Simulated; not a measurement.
## Electronic structure of Ga2O3 in real space

Input

```
crystal:
  lattice:
    - [6.107, -1.51855, 0.0]
    - [6.107, 1.51855, 0.0]
    - [-1.3859888959, 0.0, 5.630008738]
  atoms:
    - { symbol: Ga, position: [0.0905, 0.0905, 0.7946] }
    - { symbol: Ga, position: [0.9095, 0.9095, 0.2054] }
    - { symbol: Ga, position: [0.65866, 0.65866, 0.31402] }
    - { symbol: Ga, position: [0.34134, 0.34134, 0.68598] }
    - { symbol: O, position: [0.1645, 0.1645, 0.1098] }
    - { symbol: O, position: [0.8355, 0.8355, 0.8902] }
    - { symbol: O, position: [0.1733, 0.1733, 0.5632] }
    - { symbol: O, position: [0.8267, 0.8267, 0.4368] }
    - { symbol: O, position: [0.4959, 0.4959, 0.2566] }
    - { symbol: O, position: [0.5041, 0.5041, 0.7434] }
scf:
  occupations: { method: fixed }
output:
  forces: false
  stress: false
  eigenvalues: true
  optics:
    e_range: [0, 7]
    de: 0.02
    sigma: 0.03
    bands: { spectra_wanted_up_to: 7 }
    nscf_kmesh: { grid: [18, 18, 15] }
  write_density: true
  write_potential: true
  elf: true
  volumetric_format: npy
kpoints:
  mp_grid: { grid: [6, 6, 5] }
```

Command:

```sh
dft run input.yaml --threads 4 --pin off --max-ram 16384MiB --backend cpu --events-out ev --progress --plain --runs-dir out
```

Below, planes, directions and counts refer to the conventional cell (a = 12.21 Å, b = 3.04 Å, c = 5.80 Å, α = 90.00°, β = 103.83°, γ = 90.00°).

Space group C2/m.

The calculation used DFT PBE, scalar-relativistic, plane waves, PAW.

In a PAW calculation such maps are meaningful between the atoms, not at the nuclei.

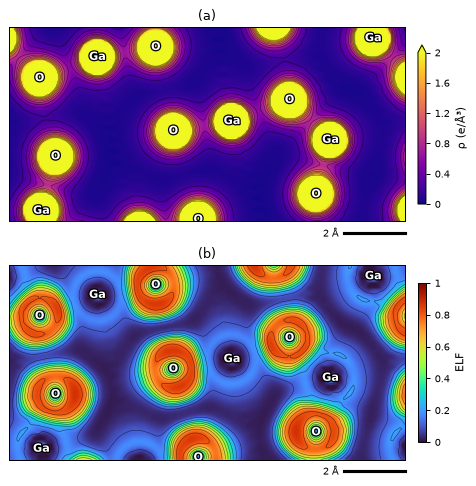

Figure 1. (a) valence electron density; (b) ELF on the (010) plane of the conventional cell.

Read the bonding off the picture.

Answer.
- The plane passes through Ga and O nuclei.
- Ga–O (1.83 Å): the density is about 0.86 e/Å³ at the midpoint; the ELF peaks at about 0.80 in the valence shell of O, 0.6 Å from its nucleus, and is about 0.40 at the midpoint.
- Ga–O (1.94 Å): ρ at the midpoint is about 0.68 e/Å³; the ELF peaks at about 0.85 in the valence shell of O, 0.6 Å from its nucleus, and is about 0.35 at the midpoint.
- Ga–O (2.01 Å): ρ is about 0.58 e/Å³ halfway; the ELF peaks at about 0.85 in the valence shell of O, 0.6 Å from its nucleus, and is about 0.30 at the midpoint.
- Between the atoms the lowest density in this plane is 0.02 e/Å³.
- The ELF also peaks beside O, away from the bonds: lone-pair regions.

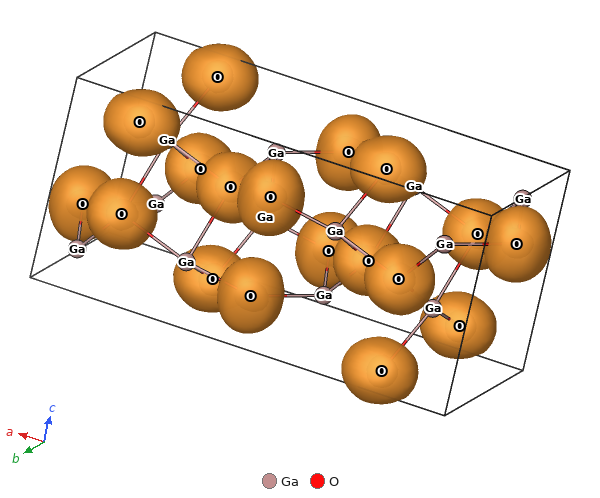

Figure 2. Isosurface of the ELF at 0.7 (orange), seen at an oblique angle. Only the valence region is drawn (cores and ρ < 0.01 e/Å³ removed). Sticks mark near contacts.

Describe the localisation domains.

Answer. The ELF exceeds this value in twelve regions wrapped around O (the valence shell of each), counted in one cell of 20 atoms. Regions shared between cells count once.

Does the calculation make it a metal, or give it a gap?

Answer. It is gapped, with a Kohn–Sham gap of 2.5 eV on the k-point mesh (the band edges may lie off the mesh, which would make the gap smaller).

The PBE single point behind this (10 atoms in its input) took 15 min of wall time on 4 threads of Intel Xeon 6975P-C (Granite Rapids), with a peak memory of 8.9 GiB. The host was shared, and the program was a development build.
